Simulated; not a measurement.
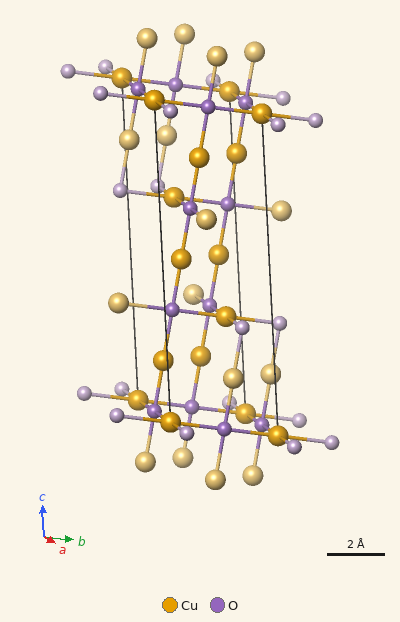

**Figure 1.** The structure (ball-and-stick view of the cell of the calculation, seen slightly off an axis; neighbours outside the cell are drawn fainter). An atom can appear more than once, as a periodic image. Near neighbours in the periodic cell (some may lie outside the picture): Cu has 2 O at 1.86 Å; Cu has 4 O at 2.03 Å; O has 4 Cu at 1.86 to 2.03 Å.

**Cu3O2: single-point calculation**

Cu3O2 (I4/mmm, 15 atoms in the cell), computed with DFT PBE+U, scalar-relativistic, plane waves, PAW, Ueff = 4 eV on Cu d, no spin polarisation.

The structure derives from a Materials Project entry. It belongs to a series of runs on one base structure; here: the relaxed cell repeated 3 times.

What the program printed:
```
Warning: crystal.symmetry: narrowed to the stabiliser of the k-point mesh — unitary ops 48 → 12; excluded 36 operations that carry a point of the 12×12×5 mesh (shift [0, 0, 0]) off the mesh (the run samples exactly the mesh kpoints.mp_grid names, as under crystal.symmetry.detect: false, and its converged state has the mesh's symmetry, not the crystal's; ε∞, the Born charges and the force constants of a linear response (`dielectric:` by the response, `phonons.method: dfpt`) are averaged over those of the crystal's operations that the state keeps within a tolerance, where `mesh_tensors`, `unaveraged_element` or `gamma_mean_max_change_ev_ang2` stands beside them; a row that `dielectric.field_direction` solves alone is averaged likewise, with nothing beside; a Γ-centred mesh of equal divisions is mapped onto itself by every operation and keeps the whole group, as does a half-shifted one under kpoints.further_shifts: images)
Cu: projections on atomic orbitals take those of the free atom [Ne] 3s2 3p6 3d10 4s1, of charge +0.00 (hamiltonian.pseudopotentials.projection_atoms); the dataset's partial waves leave at most 2.0e-6 of an orbital's norm unspanned inside its sphere
O: projections on atomic orbitals take those of the free atom [He] 2s2 2p4, of charge +0.00 (hamiltonian.pseudopotentials.projection_atoms); the dataset's partial waves leave at most 1.9e-8 of an orbital's norm unspanned inside its sphere
Engine: dft, aarch64-unknown-linux-gnu
Pseudopotentials: kind: paw
Pseudopotential: Cu, paw, valence charge 19, recommended cutoff 420 eV (normal), Cu.paw
Pseudopotential: O, paw, valence charge 6, recommended cutoff 420 eV (normal), O.paw
Functional definition: PBE
  parameter kappa = 0.804
  parameter beta = 0.06672455060314922
  exchange = pbe_x(kappa = kappa, mu = beta*pi^2/3)
  correlation = pbe_c(beta = beta)
Crystal: 15 atoms, lattice volume = 184.009 Å³
Basis set: ecut = 420 eV, 3625 PW (Γ), exchange–correlation on 60×60×160 points (8 copies of the dense FFT grid, shifted against one another)
Bands: 125, of which v1, the nominal top of the filled ones, is band 104 counted from 1 (103 counted from 0)
Symmetry: 12 space group operations
k-points: 199 of 720
Non-local potential: Cu, projectors of the file, l = 0: 3, l = 1: 2, l = 2: 3, l = 3: 1
Non-local potential: O, projectors of the file, l = 0: 2, l = 1: 2, l = 2: 1
PAW form: soft (Blöchl's): semilocal exchange-correlation on the pseudo side does not see the compensation charge
PAW one-centre angular grid: Cu, 590 points (default); XC on 64 Gauss nodes
PAW one-centre angular grid: O, 110 points (default); XC on 64 Gauss nodes
Initial density: superposition of atomic densities (chi_scale 0.1, normalization cell, long waves of neutral atoms under a Hubbard term (reshape's long-wave potential 0.03 eV rms, cloud 1.98 Å wide))
Initial wavefunctions: pseudopotential atomic-orbital guess
Functional: x = pbe(κ = 0.804, μ = 0.2195149727645171), c = pbe(β = 0.06672455060314922)
iter 1 solved again at ethr=3.00e-3 eV; its pass at ethr=3.10e-3 eV (dr2=6.20e0 eV) is discarded
SCF iter   1: F=—  HF=-63014.814208 eV  |F-HF|=—  |Δ(HF+E_count)|=         —  Δρ=7.12e-2  dr2=6.25e0  ethr=3.00e-3  ⟨swp⟩=1.8  Hψ=105356  notcnv=0
preconditioner: auto → LDOS  [metal: Δε(μ)=0.001 eV  Ē_g=11.544 eV  σ=0.150 eV  W_gap=0.00  n_scr=68 (ndim 8)  ℏωp=31.8 eV  f_vac=0.079  D(μ)=5.45/eV (n_scr^D=44)  β→1.0]
SCF iter   2: F=—  HF=-63018.978808 eV  |F-HF|=—  |Δ(HF+E_count)|=    4.16e0  Δρ=1.55e-1  dr2=3.04e1  ethr=3.00e-3  ⟨swp⟩=3.3  Hψ=50887  notcnv=0  defer=52  recentre
SCF iter   3: F=—  HF=-63015.103337 eV  |F-HF|=—  |Δ(HF+E_count)|=    3.88e0  Δρ=5.81e-2  dr2=3.81e0  ethr=3.00e-3  ⟨swp⟩=3.0  Hψ=50295  notcnv=0  defer=2752
SCF iter   4: F=—  HF=-63014.767542 eV  |F-HF|=—  |Δ(HF+E_count)|=   3.36e-1  Δρ=3.09e-2  dr2=7.90e-1  ethr=1.84e-3  ⟨swp⟩=2.0  Hψ=30199  notcnv=0  defer=2805
SCF iter   5: F=—  HF=-63014.848947 eV  |F-HF|=—  |Δ(HF+E_count)|=   8.14e-2  Δρ=1.25e-2  dr2=1.82e-1  ethr=3.82e-4  ⟨swp⟩=2.1  Hψ=36109  notcnv=0  defer=2805
SCF iter   6: F=—  HF=-63014.842748 eV  |F-HF|=—  |Δ(HF+E_count)|=   6.20e-3  Δρ=5.98e-3  dr2=2.21e-2  ethr=8.77e-5  ⟨swp⟩=1.0  Hψ=28676  notcnv=0  defer=2785
SCF iter   7: F=—  HF=-63014.850343 eV  |F-HF|=—  |Δ(HF+E_count)|=   7.60e-3  Δρ=2.60e-3  dr2=6.41e-3  ethr=1.07e-5  ⟨swp⟩=2.0  Hψ=35471  notcnv=0  defer=2785
SCF iter   8: F=—  HF=-63014.850206 eV  |F-HF|=—  |Δ(HF+E_count)|=   1.38e-4  Δρ=8.09e-4  dr2=6.51e-4  ethr=3.10e-6  ⟨swp⟩=2.0  Hψ=34005  notcnv=0  defer=2785
SCF iter   9: F=—  HF=-63014.850207 eV  |F-HF|=—  |Δ(HF+E_count)|=   1.91e-6  Δρ=1.98e-4  dr2=3.38e-5  ethr=3.15e-7  ⟨swp⟩=2.0  Hψ=32999  notcnv=0  defer=2785
SCF iter  10: F=—  HF=-63014.850167 eV  |F-HF|=—  |Δ(HF+E_count)|=   4.07e-5  Δρ=9.68e-5  dr2=1.07e-5  ethr=1.63e-8  ⟨swp⟩=1.3  Hψ=22785  notcnv=0  defer=2785
SCF iter  11: F=—  HF=-63014.850167 eV  |F-HF|=—  |Δ(HF+E_count)|=   1.27e-7  Δρ=7.68e-5  dr2=6.35e-6  ethr=5.17e-9  ⟨swp⟩=2.0  Hψ=39030  notcnv=0  defer=2785
SCF iter  12: F=—  HF=-63014.850166 eV  |F-HF|=—  |Δ(HF+E_count)|=   1.28e-6  Δρ=3.06e-5  dr2=1.05e-6  ethr=3.07e-9  ⟨swp⟩=2.0  Hψ=31579  notcnv=0  defer=2785
SCF iter  13: F=-63014.850165 eV  HF=-63014.850165 eV  |F-HF|=5.90e-9  |Δ(HF+E_count)|=   8.15e-8  Δρ=6.08e-6  dr2=2.13e-8  ethr=4.83e-11  ⟨swp⟩=8.3  Hψ=109410  notcnv=0
SCF 1 converged in 13 iterations: F = -63014.850165 eV  dr2 = 2.13e-8
  greatest PAW one-centre occupation: 1.000 electrons in one spin orbital (limit 2), on the Cu atom at site 8 (counted from 0), in its partial waves of l = 0
```

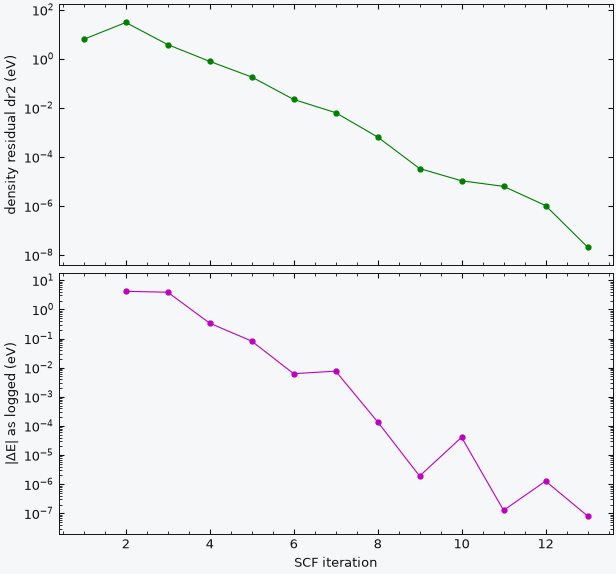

**Figure 2.** Convergence of the self-consistent field: density residual dr2 and size of the energy change against the SCF iteration. The residual comes down, with one marked jump up, by a factor of about 5, at step 2.

```
SCF converged after 13 iterations
Free energy (F): -63014.850165 eV
Harris-Foulkes:  -63014.850165 eV  (|F-HF|=5.90e-9)
Internal energy: -63014.792277 eV  (E = F + TS)
E sigma→0 (E₀):  -63014.821221 eV
Entropy (-TS):   -0.057888 eV (-3.859 meV/atom)
Fermi energy:    9.651067 eV
--- Per-component energies (eV) ---
  E_band       = -4325.958409
  E_kinetic    = 3729.191919
  E_local      = -46180.791634  (includes V_loc(G=0)·N_el)
  E_nonlocal   = 3868.241253
  E_hartree    = 20184.427933
  E_xc         = -1228.801043
  E_vxc        = -1578.443787  (∫ρ·V_xc dr)
  E_hubbard    = 5.477197  (on-site DFT+U / exact-exchange correction)
  E_vhub       = -162.900026  (the Hubbard potential's part of the band-sum identity)
  E_paw        = -15963.453384  (= ΣΔE_a)
  E_vpaw       = -4370.132798  (= ΣTr[D̂ρ^β])
  E_aug_tail   = 0.016783  (compensation charges beyond the density's cutoff)
  E_ewald      = -27429.101301
  E_smearing   = -0.057888  (= −TS)
  E_closure    = -0.000000  (closes the sum)
  Σ components = -63014.850165   (vs F -63014.850165, Δ=0.00e0)
--- Forces (eV/Å), atoms counted from 1 ---
  atom   1  Cu    -0.00000009     0.00000009    -0.00000000
  atom   2  Cu    -0.00000009     0.00000009    -0.00000000
  atom   3  Cu    -0.00000009     0.00000009    -0.00000000
  atom   4  Cu     0.00000009    -0.00000009     0.00000000
  atom   5  Cu     0.00000009    -0.00000009     0.00000000
  atom   6  Cu     0.00000009    -0.00000009    -0.00000000
  atom   7  Cu     0.00000000    -0.00000000    -0.00000000
  atom   8  Cu     0.00000000     0.00000000     0.00000000
  atom   9  Cu     0.00000000     0.00000000     0.00000000
  atom  10  O     -0.00000000    -0.00000000     0.00000000
  atom  11  O      0.00000000     0.00000000     0.00000000
  atom  12  O      0.00000000     0.00000000     0.00000000
  atom  13  O     -0.00000000     0.00000000     0.00000000
  atom  14  O      0.00000000     0.00000000     0.00000000
  atom  15  O      0.00000000     0.00000000     0.00000000
  max |Σ_I F_I| component: 4.63e-18 eV/Å
--- Stress (GPa, compression-positive) ---
        0.054955       0.000066       0.000024
        0.000066       0.054955       0.000024
        0.000023       0.000023      -0.027739
  P = ⅓ Tr σ = 0.0274 GPa (0.274 kbar)
--- Band table (eV; the first three rows and the last of 199) ---
  k-point 0: bands = ["-101.7443", "-101.7443", "-101.7437", "-101.3507", "-101.3507", "-101.3505", "-101.3494", "-101.3494", "-101.3488", "-59.1606", "-59.1606", "-59.1605", "-59.1605", "-59.1605", "-59.1605", "-59.0900", "-59.0891", "-59.0891", "-58.8565", "-58.8565", "-58.8556", "-58.8549", "-58.8545", "-58.8545", "-58.7055", "-58.7055", "-58.7051", "-58.7051", "-58.7051", "-58.7051", "-58.6930", "-58.6930", "-58.6930", "-58.6930", "-58.6929", "-58.6929", "-8.9412", "-8.6463", "-8.6463", "-8.0595", "-8.0595", "-7.7617", "3.0976", "3.0976", "3.4096", "4.1606", "4.1606", "4.7394", "4.7394", "4.7394", "4.7394", "4.9464", "5.1871", "5.1871", "5.2327", "5.2349", "5.2349", "5.5438", "5.5438", "5.5438", "5.5438", "5.5962", "5.6798", "5.6798", "5.7383", "5.7383", "5.7989", "5.7989", "5.8689", "6.2570", "6.2570", "6.2570", "6.2570", "6.2856", "6.2856", "6.4827", "6.7687", "6.8883", "6.8883", "6.8927", "6.9057", "6.9057", "6.9578", "6.9578", "7.2557", "7.2557", "7.2571", "7.3140", "7.3140", "7.3499", "7.3499", "7.3499", "7.3499", "7.4315", "7.6341", "7.6341", "8.7749", "8.7749", "8.9004", "8.9004", "9.1008", "9.1008", "9.1008", "9.1008", "10.0360", "10.2760", "12.7159", "12.7159", "14.9237", "14.9237", "15.4455", "15.4455", "16.2262", "16.2262", "16.2262", "16.2262", "17.1117", "17.4871", "18.1256", "18.1256", "20.0722", "20.0722", "21.0659", "21.3478", "21.8356"]
  k-point 1: bands = ["-101.7443", "-101.7441", "-101.7438", "-101.3508", "-101.3506", "-101.3505", "-101.3495", "-101.3492", "-101.3488", "-59.1606", "-59.1606", "-59.1605", "-59.1605", "-59.1604", "-59.1604", "-59.0899", "-59.0893", "-59.0889", "-58.8567", "-58.8562", "-58.8557", "-58.8549", "-58.8546", "-58.8544", "-58.7055", "-58.7055", "-58.7052", "-58.7052", "-58.7050", "-58.7050", "-58.6930", "-58.6930", "-58.6929", "-58.6929", "-58.6929", "-58.6929", "-8.9252", "-8.7278", "-8.5805", "-8.1168", "-7.9843", "-7.7799", "2.7761", "3.4926", "3.5422", "4.1868", "4.1868", "4.5520", "4.5520", "4.6165", "4.9087", "4.9219", "4.9219", "5.1218", "5.1717", "5.2851", "5.4868", "5.4868", "5.6054", "5.6077", "5.6077", "5.6653", "5.7043", "5.7306", "5.7306", "5.7325", "5.7733", "5.8315", "5.8671", "6.1801", "6.1801", "6.2185", "6.3505", "6.3585", "6.3585", "6.4738", "6.8084", "6.8245", "6.8245", "6.8695", "6.8960", "6.9022", "6.9385", "6.9744", "7.1349", "7.1349", "7.2453", "7.2554", "7.2560", "7.2570", "7.3576", "7.4267", "7.5867", "7.5867", "7.7020", "7.7020", "8.4767", "8.7531", "8.7531", "8.9328", "8.9328", "9.2355", "9.2355", "9.2998", "9.9907", "10.4497", "12.1438", "13.1547", "14.7099", "15.2298", "15.4936", "15.4936", "16.0301", "16.0301", "16.3757", "16.3757", "16.6366", "17.8279", "18.0451", "18.5375", "19.6914", "20.4117", "20.6088", "20.7786", "22.0750"]
  k-point 2: bands = ["-101.7444", "-101.7440", "-101.7439", "-101.3509", "-101.3506", "-101.3505", "-101.3496", "-101.3491", "-101.3489", "-59.1605", "-59.1605", "-59.1605", "-59.1605", "-59.1604", "-59.1604", "-59.0898", "-59.0895", "-59.0888", "-58.8568", "-58.8560", "-58.8558", "-58.8548", "-58.8547", "-58.8544", "-58.7055", "-58.7054", "-58.7053", "-58.7053", "-58.7050", "-58.7050", "-58.6930", "-58.6930", "-58.6929", "-58.6929", "-58.6929", "-58.6929", "-8.8792", "-8.8100", "-8.5436", "-8.1475", "-7.9032", "-7.8305", "2.6078", "3.7354", "4.0622", "4.1195", "4.2641", "4.2641", "4.3886", "4.3886", "4.5796", "5.0470", "5.0470", "5.0672", "5.1095", "5.3123", "5.4505", "5.4505", "5.6323", "5.6596", "5.6650", "5.6650", "5.6756", "5.7067", "5.7067", "5.7372", "5.7783", "5.9193", "6.1305", "6.1305", "6.1670", "6.2456", "6.4059", "6.4478", "6.4933", "6.4933", "6.6589", "6.6589", "6.8567", "6.8682", "6.8993", "6.9054", "6.9202", "6.9842", "7.0070", "7.0070", "7.1326", "7.2552", "7.2564", "7.2568", "7.3895", "7.4125", "7.7638", "7.7638", "7.7962", "7.7962", "8.1662", "8.7269", "8.7269", "8.7842", "8.7842", "9.3092", "9.3092", "9.6227", "9.8536", "10.9054", "11.5101", "13.3975", "14.5974", "15.6213", "15.6273", "15.6273", "15.8183", "15.8183", "16.0929", "16.4561", "16.4561", "17.6687", "18.8230", "19.0277", "19.4949", "19.7345", "19.8163", "21.2492", "21.9047"]
  k-point 198: bands = ["-101.7449", "-101.7449", "-101.7449", "-101.3519", "-101.3517", "-101.3515", "-101.3511", "-101.3509", "-101.3508", "-59.1609", "-59.1608", "-59.1607", "-59.1606", "-59.1605", "-59.1604", "-59.0894", "-59.0894", "-59.0894", "-58.8557", "-58.8555", "-58.8554", "-58.8552", "-58.8551", "-58.8550", "-58.7065", "-58.7064", "-58.7064", "-58.7059", "-58.7059", "-58.7058", "-58.6920", "-58.6920", "-58.6920", "-58.6920", "-58.6920", "-58.6920", "-8.3640", "-8.3048", "-8.2339", "-8.1071", "-8.0299", "-7.9614", "2.7774", "2.7936", "2.8055", "2.8130", "3.0890", "3.4238", "4.0339", "4.0349", "4.0360", "4.0405", "4.0452", "4.0769", "4.1404", "4.4137", "4.7425", "5.6705", "5.7162", "5.7766", "5.9018", "5.9410", "5.9453", "5.9637", "5.9776", "6.0185", "6.0786", "6.2394", "6.3461", "6.3638", "6.4282", "6.4832", "6.5125", "6.5247", "6.5713", "6.5819", "6.6104", "6.6262", "6.7689", "6.8101", "6.8612", "6.9099", "6.9279", "6.9959", "7.0048", "7.1102", "7.1165", "7.1547", "7.2009", "7.4464", "7.8503", "8.3155", "8.4083", "8.5740", "8.7165", "8.9764", "9.0450", "9.1830", "9.2837", "9.3689", "9.3730", "9.3760", "10.8794", "10.9813", "10.9953", "11.0155", "11.3851", "11.7547", "13.2396", "13.4861", "13.7431", "13.7471", "14.2104", "14.7778", "15.8537", "16.6133", "17.5222", "19.5304", "19.9684", "20.0166", "20.0860", "20.3571", "20.8621", "20.9038", "20.9807"]
Occupation matrices written to [file]
```

This output came from the following input.

The input:
```yaml
crystal:
  lattice:
    - [-4.0640239183, 0.0, 0.0]
    - [0.0, -4.0640239183, 0.0]
    - [2.0320119592, 2.0320119592, 11.1410502968]
  atoms:
    - { symbol: Cu, position: [0.25, 0.75, 0.5] }
    - { symbol: Cu, position: [0.5833333333, 0.0833333333, 0.1666666667] }
    - { symbol: Cu, position: [0.9166666667, 0.4166666667, 0.8333333333] }
    - { symbol: Cu, position: [0.75, 0.25, 0.5] }
    - { symbol: Cu, position: [0.0833333333, 0.5833333333, 0.1666666667] }
    - { symbol: Cu, position: [0.4166666667, 0.9166666667, 0.8333333333] }
    - { symbol: Cu, position: [0.6666666667, 0.6666666667, 0.3333333333] }
    - { symbol: Cu, position: [1.0, 1.0, 0.0] }
    - { symbol: Cu, position: [0.3333333333, 0.3333333333, 0.6666666667] }
    - { symbol: O, position: [0.1666666667, 0.6666666667, 0.3333333333] }
    - { symbol: O, position: [0.5, 0.0, 0.0] }
    - { symbol: O, position: [0.8333333333, 0.3333333333, 0.6666666667] }
    - { symbol: O, position: [0.6666666667, 0.1666666667, 0.3333333333] }
    - { symbol: O, position: [0.0, 0.5, 1.0] }
    - { symbol: O, position: [0.3333333333, 0.8333333333, 0.6666666667] }
basis:
  ecutwfc: 420
kpoints:
  mp_grid: { grid: [12, 12, 5] }
hamiltonian:
  xc: pbe
  hubbard: { sites: [{ species: Cu, l: d, u_eff: 4.0 }] }
scf:
  occupations: { method: gaussian, width: 0.15 }
output:
  forces: true
  stress: true
  eigenvalues: true
```

Run as:
```bash
dft run input.yaml --threads 2 --pin off --max-ram 5120MiB --backend cpu --events-out ev --progress --plain --runs-dir out
```

Results in brief:

- outcome: converged
- space group (tolerance 0.01 Å): I4/mmm (139)
- electrons treated: 207
- free energy: −63014.8502 eV
- Fermi energy: 9.651 eV
- gap on the k-point mesh: none (metallic)
- pressure: 0.03 GPa
- largest force (length of the vector): under 0.001 eV/Å
- hardware: 2 threads of Arm Neoverse V1, 24 GiB of memory available, shared host
- wall time: 4.4 min (CPU time 8.9 min)
- peak memory: 4.5 GiB

Notes:

Warnings of the run: the k-point mesh lowers the symmetry that the run can use. The run has no spin polarisation, so a magnetic state may lie lower.
